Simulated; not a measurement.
# Which transitions make the dielectric constant of WS₂?

Tungstenite (WS₂), space group P6₃/mmc (No. 194), a = 3.153 Å and c = 12.323 Å. The program computed the response with PBEsol, for independent particles, on a mesh of 12 × 12 × 3 k-points with the bands interpolated in between, with Gaussian lines of 0.17 eV full width. The field points along the optic axis.

By the Kramers–Kronig relation, ε₂ at all energies fixes ε₁ at zero, which with the ions held still is ε∞.

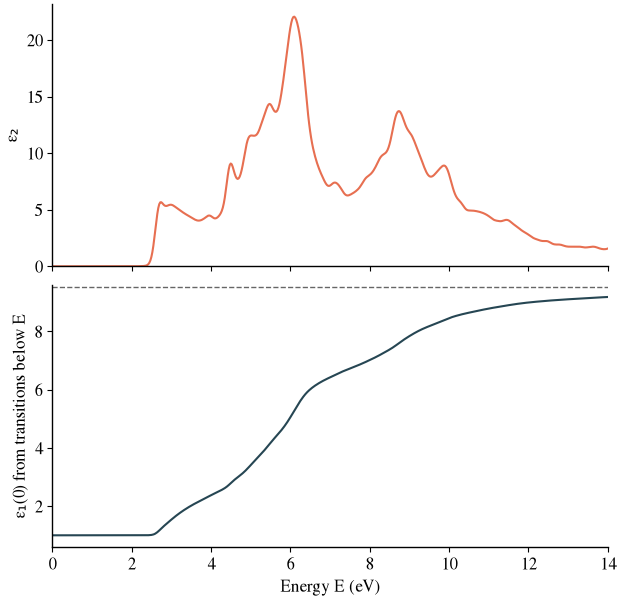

The lower curve adds up the transitions by ε₁(0) = 1 + (2/π) ∫ ε₂(E)/E dE, from zero to the energy on the axis. The dashed line marks where the run's own curve of ε₁ starts, 9.53. Half of what exceeds 1 is reached at 6.1 eV; transitions above 8 eV add 2.51. The integral ends at 9.18, so a small part comes from transitions beyond the plot. Weighted with E instead of 1/E, the same integral counts electrons: up to 14 eV it comes to 14.8 electrons for each WS₂.

Local fields, left out here, as a rule lower ε∞. Two errors of the gap work against each other: PBEsol as a rule makes it too small, and leaving out spin–orbit coupling, which is sizeable for W, as a rule makes it too large.

Run time: 74 s on 4 threads of Intel Xeon at 2.50GHz (Skylake/Cascade Lake), shared host (SCF, optical response and bands, PBEsol, WS2, 6 atoms, k-mesh 8×8×2, cutoff 420 eV, dense mesh 12×12×3).
